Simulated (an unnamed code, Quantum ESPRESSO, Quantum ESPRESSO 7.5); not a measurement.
## Ta(100), 5 layers: capacitance across a vacuum gap

Wanted: the capacitance of Ta(100), 5 layers by the effective screening medium.

Main program and level: Quantum ESPRESSO 7.5; plane-wave DFT, PBE, GBRV ultrasoft pseudopotentials (geometry by the unnamed code with PAW datasets; geometry under PBE).

**Measured values to reproduce.**

“Anisotropic work function of elemental crystals” (2019, arxiv:1902.07811) quotes from earlier work for Ta (clean (100) face): work function (clean (100) face) 4.1 eV.

## (1) The structure

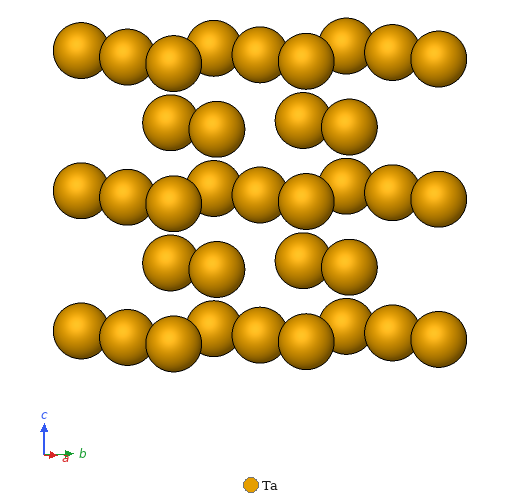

Start, viewed from the side, with the c axis up; tantalum orange. 2×2×1 cells are drawn. Some periodic images of atoms are drawn too.

The cell holds 5 atoms: 5 Ta. Its edges and angles: a = 3.310 Å, b = 3.310 Å, c = 21.620 Å, α = 90.0°, β = 90.0°, γ = 90.0°. It derives from Ta. Vacuum lies along c.

## (2) Geometry from the unnamed code

A relaxation in the unnamed code fixes the structure of this slab for the runs on it.

Input file input.yaml:

```yaml
crystal:
  lattice:
    - [3.31, 0.0, 0.0]
    - [0.0, 3.31, 0.0]
    - [0.0, 0.0, 21.62]
  atoms:
    - { symbol: Ta, position: [0.0, 0.0, 0.3469010176] }
    - { symbol: Ta, position: [0.5, 0.5, 0.4234505088] }
    - { symbol: Ta, position: [0.0, 0.0, 0.5] }
    - { symbol: Ta, position: [0.5, 0.5, 0.5765494912] }
    - { symbol: Ta, position: [0.0, 0.0, 0.6530989824] }
kpoints:
  mp_grid: { grid: [8, 8, 1] }
hamiltonian:
  xc: pbe
scf:
  occupations: { method: fermi_dirac, width: 0.1 }
  convergence: { dr2_threshold: 1.0e-08 }
efield:
  axis: 3
  dipole_correction: true
  ramp_position: 0.97
  ramp_width: 0.04
relax:
  f_tol: 0.01
  constraints: [{ sites: [0, 1, 2] }]
output:
  write_potential: true
  write_density: true
  volumetric_format: npy
```

The run is started by

```bash
$ dft run input.yaml --threads 4 --pin off --max-ram 8192MiB --backend cpu --events-out ev --progress --plain --runs-dir out
```

Numbers of over 12 decimals in the logs are rounded to 6 here.

The log of the run:

```text
Engine: dft, aarch64-unknown-linux-gnu
Pseudopotentials: kind: paw
Pseudopotential: Ta, paw, valence charge 13, recommended cutoff 420 eV (normal), Ta.paw
Functional definition: PBE
  parameter kappa = 0.804
  parameter beta = 0.066725
  exchange = pbe_x(kappa = kappa, mu = beta*pi^2/3)
  correlation = pbe_c(beta = beta)
Crystal: 5 atoms, lattice volume = 236.871 Å³
Basis set: ecut = 420 eV, 4689 PW (Γ), exchange–correlation on 48×48×300 points (8 copies of the dense FFT grid, shifted against one another)
Bands: 39, of which v1, the nominal top of the filled ones, is band 33 counted from 1 (32 counted from 0)
Symmetry: 8 space group operations
k-points: 15 of 64
Non-local potential: Ta, projectors of the file, l = 0: 3, l = 1: 2, l = 2: 2, l = 3: 1
PAW form: soft (Blöchl's): semilocal exchange-correlation on the pseudo side does not see the compensation charge
PAW one-centre angular grid: Ta, 590 points (default); XC on 64 Gauss nodes
Initial density: superposition of atomic densities (neutral atoms: chi_scale 0, normalization atom), corrected by the library's trained network
Initial wavefunctions: pseudopotential atomic-orbital guess
Functional: x = pbe(κ = 0.804, μ = 0.219515), c = pbe(β = 0.066725)
SCF iter   1: F=—  HF=-49657.655139 eV  |F-HF|=—  |Δ(HF+E_count)|=         —  Δρ=8.22e-3  dr2=2.08e0  ethr=1.77e-3  p=-0.002 e·Å  D=-1.70e-3 V/Å  ΔV_dip=0.04 eV  dr2_dipole=2.52e-3  V_vac-E_F(+/−)=4.09/4.05 eV  ⟨swp⟩=8.3  Hψ=2843  notcnv=0
efield: sawtooth ramp at fractional position 0.9700 (set: `efield.ramp_position`, or a place that a band, a saddle search or an elastic batch's reference lends), width 0.0400; the density the first Hamiltonian is built on has a dipole p = -0.002 e·Å; the dipole correction subtracts the counter field D = -1.70e-3 V/Å, which shifts the + side's vacuum level by +0.04 eV against the − side's; the planar-averaged density in the ramp window peaks in size at 7.2e-5 e/Å³
preconditioner: auto → LDOS  [metal: Δε(μ)=0.031 eV  Ē_g=3.324 eV  σ=0.100 eV  W_gap=0.08  n_scr=42 (ndim 8)  ℏωp=12.1 eV  f_vac=0.511  D(μ)=5.72/eV (n_scr^D=42)  β→1.0]
SCF iter   2: F=—  HF=-49657.579618 eV  |F-HF|=—  |Δ(HF+E_count)|=   7.55e-2  Δρ=3.54e-3  dr2=3.09e-1  ethr=1.77e-3  p=-0.000 e·Å  D=-4.54e-5 V/Å  ΔV_dip=0.00 eV  dr2_dipole=1.82e-5  V_vac-E_F(+/−)=3.89/3.89 eV  ⟨swp⟩=3.0  Hψ=820  notcnv=0
SCF iter   3: F=—  HF=-49657.571227 eV  |F-HF|=—  |Δ(HF+E_count)|=   8.39e-3  Δρ=6.68e-4  dr2=4.18e-3  ethr=4.76e-4  p=-0.000 e·Å  D=-1.47e-4 V/Å  ΔV_dip=0.00 eV  dr2_dipole=3.69e-5  V_vac-E_F(+/−)=3.94/3.94 eV  ⟨swp⟩=1.6  Hψ=612  notcnv=0
SCF iter   4: F=—  HF=-49657.571835 eV  |F-HF|=—  |Δ(HF+E_count)|=   6.08e-4  Δρ=2.29e-4  dr2=2.46e-4  ethr=6.43e-6  p=-0.000 e·Å  D=-5.95e-6 V/Å  ΔV_dip=0.00 eV  dr2_dipole=1.08e-8  V_vac-E_F(+/−)=3.94/3.94 eV  ⟨swp⟩=2.2  Hψ=769  notcnv=0
SCF iter   5: F=—  HF=-49657.571886 eV  |F-HF|=—  |Δ(HF+E_count)|=   5.04e-5  Δρ=6.89e-5  dr2=4.10e-5  ethr=3.78e-7  p=0.000 e·Å  D=5.31e-6 V/Å  ΔV_dip=-0.00 eV  dr2_dipole=6.05e-8  V_vac-E_F(+/−)=3.95/3.95 eV  ⟨swp⟩=2.6  Hψ=892  notcnv=0
SCF iter   6: F=—  HF=-49657.571887 eV  |F-HF|=—  |Δ(HF+E_count)|=   1.18e-6  Δρ=1.59e-5  dr2=3.21e-6  ethr=6.31e-8  p=0.000 e·Å  D=9.29e-6 V/Å  ΔV_dip=-0.00 eV  dr2_dipole=3.66e-8  V_vac-E_F(+/−)=3.96/3.96 eV  ⟨swp⟩=2.1  Hψ=764  notcnv=0
SCF iter   7: F=—  HF=-49657.571965 eV  |F-HF|=—  |Δ(HF+E_count)|=   7.80e-5  Δρ=4.59e-6  dr2=1.97e-7  ethr=4.94e-9  p=0.000 e·Å  D=4.62e-6 V/Å  ΔV_dip=-0.00 eV  dr2_dipole=7.42e-9  V_vac-E_F(+/−)=3.96/3.96 eV  ⟨swp⟩=2.2  Hψ=778  notcnv=0
SCF iter   8: F=—  HF=-49657.571965 eV  |F-HF|=—  |Δ(HF+E_count)|=   2.90e-8  Δρ=1.98e-6  dr2=3.53e-8  ethr=3.04e-10  p=0.000 e·Å  D=7.92e-6 V/Å  ΔV_dip=-0.00 eV  dr2_dipole=2.97e-9  V_vac-E_F(+/−)=3.96/3.96 eV  ⟨swp⟩=2.2  Hψ=859  notcnv=0
SCF iter   9: F=-49657.571965 eV  HF=-49657.571965 eV  |F-HF|=1.05e-9  |Δ(HF+E_count)|=  6.11e-10  Δρ=5.79e-7  dr2=4.15e-9  ethr=1.54e-11  p=0.000 e·Å  D=6.15e-6 V/Å  ΔV_dip=-0.00 eV  dr2_dipole=2.46e-10  V_vac-E_F(+/−)=3.96/3.96 eV  ⟨swp⟩=10.7  Hψ=4320  notcnv=0
SCF 1 converged in 9 iterations: F = -49657.571965 eV  dr2 = 4.15e-9
  greatest PAW one-centre occupation: 0.999 electrons in one spin orbital (limit 2), on the Ta atom at site 1 (counted from 0), in its partial waves of l = 0
relax step   1: F+E_penalty+E_count = -49657.57196480 eV  Δ(F+E_penalty+E_count) = +0.000e0 eV  max|allowed force component| = 1.409e0 eV/Å  Δτ_max = 0.0000 Å  (9 SCF iters, accepted)
Initial density: handed on by an earlier stage of this run
Initial wavefunctions: those handed on with the density
SCF iter   1: F=—  HF=-49657.926531 eV  |F-HF|=—  |Δ(HF+E_count)|=         —  Δρ=1.66e-2  dr2=5.70e0  ethr=3.10e-3  p=0.000 e·Å  D=6.14e-6 V/Å  ΔV_dip=-0.00 eV  dr2_dipole=1.29e0  V_vac-E_F(+/−)=4.07/4.07 eV  ⟨swp⟩=7.3  Hψ=1734  notcnv=0
efield: sawtooth ramp at fractional position 0.9700 (set: `efield.ramp_position`, or a place that a band, a saddle search or an elastic batch's reference lends), width 0.0400; the density the first Hamiltonian is built on has a dipole p = 0.000 e·Å; the dipole correction subtracts the counter field D = 6.14e-6 V/Å, which shifts the + side's vacuum level by -0.00 eV against the − side's; the planar-averaged density in the ramp window peaks in size at 6.2e-6 e/Å³
preconditioner: auto → LDOS  [metal: Δε(μ)=0.094 eV  Ē_g=3.410 eV  σ=0.100 eV  W_gap=0.23  n_scr=42 (ndim 8)  ℏωp=12.1 eV  f_vac=0.517  D(μ)=4.54/eV (n_scr^D=12)  β→1.0]
SCF iter   2: F=—  HF=-49657.684555 eV  |F-HF|=—  |Δ(HF+E_count)|=   2.42e-1  Δρ=9.10e-3  dr2=1.00e0  ethr=3.10e-3  p=0.013 e·Å  D=1.00e-2 V/Å  ΔV_dip=-0.22 eV  dr2_dipole=2.48e-3  V_vac-E_F(+/−)=3.77/3.99 eV  ⟨swp⟩=3.4  Hψ=1042  notcnv=0
SCF iter   3: F=—  HF=-49657.611617 eV  |F-HF|=—  |Δ(HF+E_count)|=   7.29e-2  Δρ=2.49e-3  dr2=1.23e-1  ethr=1.54e-3  p=0.012 e·Å  D=8.83e-3 V/Å  ΔV_dip=-0.19 eV  dr2_dipole=2.55e-2  V_vac-E_F(+/−)=3.79/3.99 eV  ⟨swp⟩=2.9  Hψ=872  notcnv=0
SCF iter   4: F=—  HF=-49657.603624 eV  |F-HF|=—  |Δ(HF+E_count)|=   7.99e-3  Δρ=3.93e-4  dr2=2.34e-3  ethr=1.89e-4  p=0.014 e·Å  D=1.04e-2 V/Å  ΔV_dip=-0.23 eV  dr2_dipole=6.55e-5  V_vac-E_F(+/−)=3.74/3.97 eV  ⟨swp⟩=2.0  Hψ=759  notcnv=0
SCF iter   5: F=—  HF=-49657.603107 eV  |F-HF|=—  |Δ(HF+E_count)|=   5.17e-4  Δρ=1.37e-4  dr2=1.56e-4  ethr=3.60e-6  p=0.016 e·Å  D=1.19e-2 V/Å  ΔV_dip=-0.26 eV  dr2_dipole=1.88e-6  V_vac-E_F(+/−)=3.70/3.96 eV  ⟨swp⟩=2.2  Hψ=844  notcnv=0
[...]
SCF iter   5: F=—  HF=-49657.722100 eV  |F-HF|=—  |Δ(HF+E_count)|=   2.38e-4  Δρ=1.23e-4  dr2=1.71e-4  ethr=1.71e-6  p=0.014 e·Å  D=1.10e-2 V/Å  ΔV_dip=-0.24 eV  dr2_dipole=9.68e-6  V_vac-E_F(+/−)=3.73/3.97 eV  ⟨swp⟩=2.9  Hψ=929  notcnv=0
SCF iter   6: F=—  HF=-49657.722084 eV  |F-HF|=—  |Δ(HF+E_count)|=   1.59e-5  Δρ=3.36e-5  dr2=1.62e-5  ethr=2.63e-7  p=0.013 e·Å  D=1.02e-2 V/Å  ΔV_dip=-0.22 eV  dr2_dipole=1.05e-5  V_vac-E_F(+/−)=3.75/3.97 eV  ⟨swp⟩=2.0  Hψ=743  notcnv=0
SCF iter   7: F=—  HF=-49657.722080 eV  |F-HF|=—  |Δ(HF+E_count)|=   3.46e-6  Δρ=1.27e-5  dr2=1.50e-6  ethr=2.49e-8  p=0.013 e·Å  D=9.65e-3 V/Å  ΔV_dip=-0.21 eV  dr2_dipole=4.45e-7  V_vac-E_F(+/−)=3.76/3.97 eV  ⟨swp⟩=2.2  Hψ=849  notcnv=0
SCF iter   8: F=—  HF=-49657.722155 eV  |F-HF|=—  |Δ(HF+E_count)|=   7.48e-5  Δρ=4.59e-6  dr2=1.44e-7  ethr=2.30e-9  p=0.012 e·Å  D=9.54e-3 V/Å  ΔV_dip=-0.21 eV  dr2_dipole=1.48e-8  V_vac-E_F(+/−)=3.76/3.97 eV  ⟨swp⟩=2.2  Hψ=891  notcnv=0
SCF iter   9: F=—  HF=-49657.722155 eV  |F-HF|=—  |Δ(HF+E_count)|=   5.15e-8  Δρ=1.41e-6  dr2=2.96e-8  ethr=2.22e-10  p=0.012 e·Å  D=9.51e-3 V/Å  ΔV_dip=-0.21 eV  dr2_dipole=4.87e-9  V_vac-E_F(+/−)=3.76/3.97 eV  ⟨swp⟩=2.2  Hψ=891  notcnv=0
SCF iter  10: F=-49657.722155 eV  HF=-49657.722155 eV  |F-HF|=5.70e-9  |Δ(HF+E_count)|=  1.75e-10  Δρ=6.68e-7  dr2=4.45e-9  ethr=1.54e-11  p=0.012 e·Å  D=9.50e-3 V/Å  ΔV_dip=-0.21 eV  dr2_dipole=1.68e-9  V_vac-E_F(+/−)=3.76/3.97 eV  ⟨swp⟩=10.5  Hψ=4214  notcnv=0
SCF 3 converged in 10 iterations: F = -49657.722155 eV  dr2 = 4.45e-9
relax step   3: F+E_penalty+E_count = -49657.72215506 eV  Δ(F+E_penalty+E_count) = -1.190e-1 eV  max|allowed force component| = 2.403e-1 eV/Å  Δτ_max = 0.1546 Å  (10 SCF iters, accepted)
[...]
relax step   4: F+E_penalty+E_count = -49657.72514295 eV  Δ(F+E_penalty+E_count) = -2.988e-3 eV  max|allowed force component| = 6.166e-2 eV/Å  Δτ_max = 0.0381 Å  (9 SCF iters, accepted)
SCF iter   1: F=—  HF=-49657.726165 eV  |F-HF|=—  |Δ(HF+E_count)|=         —  Δρ=8.84e-4  dr2=1.35e-2  ethr=3.43e-4  p=0.012 e·Å  D=9.14e-3 V/Å  ΔV_dip=-0.20 eV  dr2_dipole=1.48e-3  V_vac-E_F(+/−)=3.77/3.97 eV  ⟨swp⟩=1.9  Hψ=890  notcnv=0
efield: sawtooth ramp at fractional position 0.9700 (set: `efield.ramp_position`, or a place that a band, a saddle search or an elastic batch's reference lends), width 0.0400; the density the first Hamiltonian is built on has a dipole p = 0.012 e·Å; the dipole correction subtracts the counter field D = 9.14e-3 V/Å, which shifts the + side's vacuum level by -0.20 eV against the − side's; the planar-averaged density in the ramp window peaks in size at 5.8e-6 e/Å³
preconditioner: auto → LDOS  [metal: Δε(μ)=0.037 eV  Ē_g=3.350 eV  σ=0.100 eV  W_gap=0.09  n_scr=42 (ndim 8)  ℏωp=12.1 eV  f_vac=0.516  D(μ)=5.55/eV (n_scr^D=34)  β→1.0]
SCF iter   2: F=—  HF=-49657.725778 eV  |F-HF|=—  |Δ(HF+E_count)|=   3.88e-4  Δρ=4.95e-4  dr2=4.45e-3  ethr=2.08e-5  p=0.013 e·Å  D=1.02e-2 V/Å  ΔV_dip=-0.22 eV  dr2_dipole=7.15e-4  V_vac-E_F(+/−)=3.75/3.97 eV  ⟨swp⟩=1.9  Hψ=785  notcnv=0
SCF iter   3: F=—  HF=-49657.725560 eV  |F-HF|=—  |Δ(HF+E_count)|=   2.17e-4  Δρ=1.25e-4  dr2=2.06e-4  ethr=6.85e-6  p=0.013 e·Å  D=9.56e-3 V/Å  ΔV_dip=-0.21 eV  dr2_dipole=2.25e-5  V_vac-E_F(+/−)=3.76/3.97 eV  ⟨swp⟩=2.0  Hψ=717  notcnv=0
SCF iter   4: F=—  HF=-49657.725546 eV  |F-HF|=—  |Δ(HF+E_count)|=   1.47e-5  Δρ=2.95e-5  dr2=7.58e-6  ethr=3.17e-7  p=0.013 e·Å  D=9.56e-3 V/Å  ΔV_dip=-0.21 eV  dr2_dipole=1.55e-6  V_vac-E_F(+/−)=3.76/3.97 eV  ⟨swp⟩=2.3  Hψ=818  notcnv=0
SCF iter   5: F=—  HF=-49657.725627 eV  |F-HF|=—  |Δ(HF+E_count)|=   8.12e-5  Δρ=7.58e-6  dr2=4.47e-7  ethr=1.17e-8  p=0.012 e·Å  D=9.52e-3 V/Å  ΔV_dip=-0.21 eV  dr2_dipole=6.89e-8  V_vac-E_F(+/−)=3.76/3.97 eV  ⟨swp⟩=2.9  Hψ=975  notcnv=0
SCF iter   6: F=—  HF=-49657.725627 eV  |F-HF|=—  |Δ(HF+E_count)|=   1.29e-7  Δρ=2.22e-6  dr2=4.40e-8  ethr=6.87e-10  p=0.012 e·Å  D=9.49e-3 V/Å  ΔV_dip=-0.21 eV  dr2_dipole=2.40e-8  V_vac-E_F(+/−)=3.76/3.97 eV  ⟨swp⟩=2.1  Hψ=834  notcnv=0
SCF iter   7: F=-49657.725627 eV  HF=-49657.725627 eV  |F-HF|=1.03e-8  |Δ(HF+E_count)|=   6.00e-9  Δρ=7.53e-7  dr2=8.99e-9  ethr=1.54e-11  p=0.012 e·Å  D=9.47e-3 V/Å  ΔV_dip=-0.20 eV  dr2_dipole=2.43e-9  V_vac-E_F(+/−)=3.76/3.97 eV  ⟨swp⟩=11.2  Hψ=4416  notcnv=0
SCF 5 converged in 7 iterations: F = -49657.725627 eV  dr2 = 8.99e-9
relax step   5: F+E_penalty+E_count = -49657.72562704 eV  Δ(F+E_penalty+E_count) = -4.841e-4 eV  max|allowed force component| = 7.251e-3 eV/Å  Δτ_max = 0.0135 Å  (7 SCF iters, accepted)
NSCF: frozen V_eff on 15 k-points
the band table was solved once a step of the walk had ended and its energy, with any forces and stress, was formed, with the checks that follow a solve (2727 applications of the Hamiltonian). They found nothing against the state; the energy, forces and stress were not computed again (output.eigenvalues in the input reference)
WARN: The output density's exchange-correlation potential varies sharply where the density is thin. Do not read a vacuum level from v_tot or v_xc, or from such a field of the output density. On a cell that repeats whose density bears no net charge and no dipole along the vacuum's axis use v_es (v_loc + v_h of the components); under efield.dipole_correction with no amplitude use v_es + v_field, which holds any externa [...]
SCF converged after 7 iterations
Free energy (F): -49657.725627 eV
Harris-Foulkes:  -49657.725627 eV  (|F-HF|=1.03e-8)
Internal energy: -49657.545167 eV  (E = F + TS)
E sigma→0 (E₀):  -49657.635397 eV
Entropy (-TS):   -0.180460 eV (-36.092 meV/atom)
Fermi energy:    4.979606 eV
Dipole field:    D = 0.009407 V/Å  (p = 0.012314 e·Å, saw-weighted, corrected)
Work function:   Φ+ = 3.7629 eV   Φ− = 3.9663 eV
Levels:          The Fermi level and band energies are counted from a zero that moves with the ramp; work functions are not
--- Per-component energies (eV) ---
  E_band       = -1427.855835
  E_kinetic    = 1820.233296
  E_local      = -52144.122273  (includes V_loc(G=0)·N_el)
  E_nonlocal   = 74.100325
  E_hartree    = 25198.825839
  E_xc         = -1086.589370
  E_vxc        = -1012.566682  (∫ρ·V_xc dr)
  E_paw        = -41982.067663  (= ΣΔE_a)
  E_vpaw       = -563.056236  (= ΣTr[D̂ρ^β])
  E_aug_tail   = 0.000745  (compensation charges beyond the density's cutoff)
  E_efield     = 0.000058  (sawtooth field / dipole correction)
  E_vefield    = -0.115128  (∫n·V_field dr)
  E_ewald      = 18462.073876
  E_smearing   = -0.180460  (= −TS)
  E_closure    = -0.000000  (closes the sum)
  Σ components = -49657.725627   (vs F -49657.725627, Δ=0.00e0)
--- Forces (eV/Å), atoms counted from 1 ---
  atom   1  Ta    -0.00000000     0.00000000     1.40250408
  atom   2  Ta     0.00000000     0.00000000    -1.50052724
  atom   3  Ta     0.00000000     0.00000000     0.09917922
  atom   4  Ta     0.00000000     0.00000000     0.00611874
  atom   5  Ta     0.00000000     0.00000000    -0.00725109
  max |Σ_I F_I| component: 2.37e-5 eV/Å
--- Band table (eV; the first three rows and the last of 15) ---
  k-point 0: bands = [... 29 lower, 5.0120, 5.4295, 5.4295, 5.5251, 5.6450, 5.6450, 6.0719, 6.0822, ... 2 higher]
  k-point 1: bands = [... 29 lower, 4.8536, 4.9188, 5.0448, 5.2728, 5.6044, 5.7314, 5.7344, 6.0711, ... 2 higher]
  k-point 2: bands = [... 29 lower, 4.2841, 4.3552, 4.7277, 5.0156, 5.3628, 5.4061, 6.1876, 6.5311, ... 2 higher]
  k-point 14: bands = [... 29 lower, 3.8230, 3.8230, 4.8805, 4.8805, 6.9448, 6.9448, 7.3558, 7.3558, ... 2 higher]
--- Relaxed structure (5 steps of the walk, 5 accepted, 0 SCFs on fresh bases) ---
  F+E_penalty+E_count = -49657.72562704 eV   max|allowed force component| = 7.251e-3 eV/Å
  atoms:
    - { symbol: Ta, position: [0.0, 0.0, 0.3469010176] }
    - { symbol: Ta, position: [0.5, 0.5, 0.4234505088] }
    - { symbol: Ta, position: [0.0, 0.0, 0.5] }
    - { symbol: Ta, position: [0.5, 0.5, 0.578306] }
    - { symbol: Ta, position: [0, 0.0, 0.644932] }
```

It took 13 s on 4 threads of Arm Neoverse V2, shared host; peak memory 0.54 GiB.

Relaxation path:

| step | energy less that of the first step (eV) | largest force component (eV/Å) |
| --- | --- | --- |
| 1 | 0.0000 | 1.4087 |
| 2 | -0.0312 | 1.8218 |
| 3 | -0.1502 | 0.2403 |
| 4 | -0.1532 | 0.0617 |
| 5 | -0.1537 | 0.0073 |

Forces are held to the 8 operations that the run works with; a distortion that breaks them can't arise in this run.

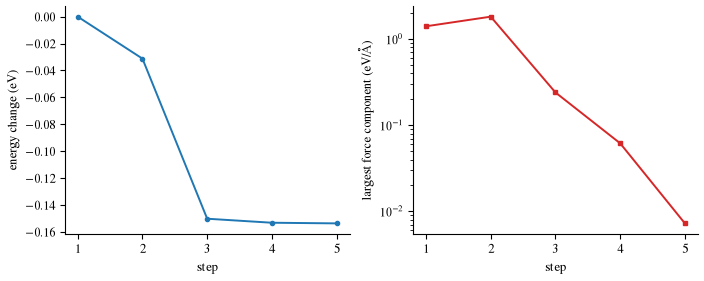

Energy and largest force along the relaxation.

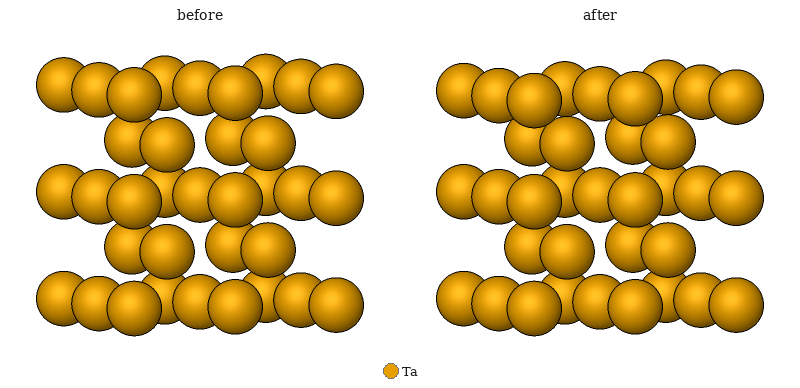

Before and after, at one scale.

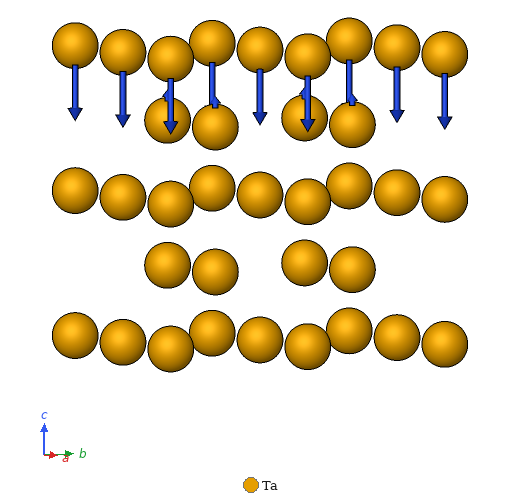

Displacements in the relaxation, exaggerated; the longest in the cell stands for 0.18 Å. 2×2×1 cells are drawn. Some periodic images of atoms are drawn too.

The atoms that moved most (Å):

```csv
atom,dx,dy,dz,length
Ta5,0.000,0.000,-0.177,0.177
Ta4,0.000,0.000,0.038,0.038
```

The relaxation lowers the energy by 31 meV an atom. Held were the atoms numbered 1, 2 and 3; the forces quoted are those on the free ones.

This step gave:

```
free energy                     : -49657.7256 eV
energy at zero smearing         : -49657.6354 eV
smearing term TS                : 0.1805 eV
Fermi energy                    : 4.980 eV
symmetry operations             : 8
work function of the upper face : 3.763 eV
work function of the lower face : 3.966 eV
dipole along the normal         : 0.01231 e·Å
```

(Continued in part 2 of 6.)

[Logs are printed without paths, hosts, clocks, repeated set-up lines and the standing remarks that a program may print on its own settings, such as how far it seeks lower states.]

[Hosts, paths, dates, database ids (printed as entryN), source tags and the programs' standing remarks are cut or masked in the printed files.]

[Maps of the electrostatic potential energy from the unnamed code leave out the sawtooth potential of an applied field or a dipole correction, so their vacuum need not be flat; planar profiles and work functions include it.]
